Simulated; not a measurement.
# Charge states of V_Ga–H in Ga₂O₃

A Ga vacancy with one hydrogen atom (V_Ga–H) in Ga₂O₃ (R3̄c), in a supercell of 80 atoms. The total energies were computed with PBEsol. Formation energies are given with chemical potentials of the pure elements. For Ga that is the Ga-rich limit. Other conditions shift all charge states alike, by an amount that depends on the compounds of H too. The solid line is the lowest formation energy, dotted lines continue each charge state, and the slope is the charge.

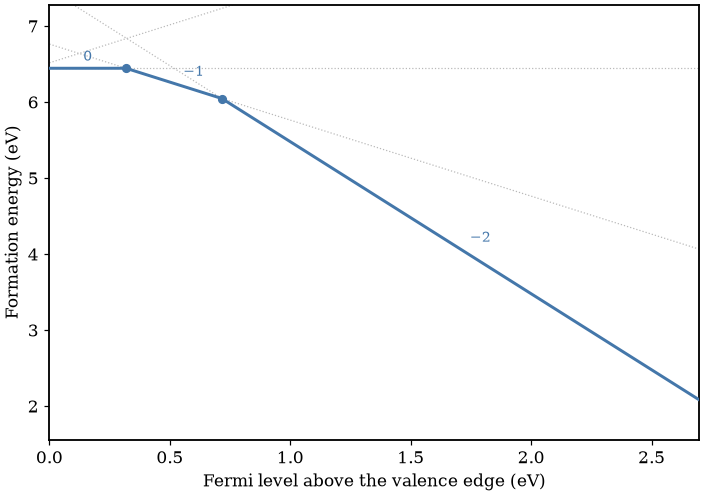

## Read from the plot

1. Which charge state is the lowest with the Fermi level 1.1 eV above the valence edge, and what does the defect cost there?
2. Where is the level ε(−1/−2)?
3. Does it act as a donor or an acceptor when the Fermi level is in the middle of the gap?

## Answers

1. −2, at 5.28 eV.
2. 0.72 eV above the valence edge, which is 1.98 eV below the conduction edge.
3. As an acceptor: it is negatively charged.

Charge states from +1 to −2 were run. Charged states carry corrections for the periodic images and the potential's zero, of up to 1.22 eV. PBEsol gives a gap of 2.70 eV, probably less than the measured one, and it can misplace deep levels by several tenths of an eV. The chemical potential of H is that of the pure element; where a compound with the host's elements holds it more firmly, the true limit is lower, which raises all these energies alike and leaves the levels alone.

Measured cost of this study's runs, whether or not they are used above, all on 4 threads of Arm Neoverse V1, shared host:

| run | level | formula | atoms | charge | k-mesh | cutoff | runs | wall time |
| --- | --- | --- | --- | --- | --- | --- | --- | --- |
| relaxation of atoms | PBEsol | Ga31HO48 | 80 | -2 to 0 | 1×1×1 | 420 eV | 2 | 2 to 4 min each |
| relaxation of atoms | PBEsol, spin-polarised | Ga31HO48 | 80 | -2 to +1 | 1×1×1 | 420 eV | 4 | 8 to 11 min each |
| relaxation of atoms and bands | PBEsol | Ga2O3 | 10 | 0 | 2×2×2 | 420 eV | 1 | 6 s |
| SCF, from a saved state | PBEsol | Ga31HO48 | 80 | -2 to 0 | 2×2×2 | 420 eV | 6 | 2.4 to 3.7 min each |
| SCF and fields at the nuclei, from a saved state | PBEsol, spin-polarised | Ga31HO48 | 80 | -2 to +1 | 2×2×2 | 420 eV | 4 | 6.4 to 7.9 min each |
| SCF and bands | PBEsol | Ga2O3 | 10 | 0 | 4×4×4 | 420 eV | 1 | 6.3 s |
| place-levels (post-processing) | PBEsol | Ga31HO48 | 80 | 0 | – | – | 1 | 0.72 s |

Each time is that of one step. Some steps read the files of earlier runs, which need not all be listed here.
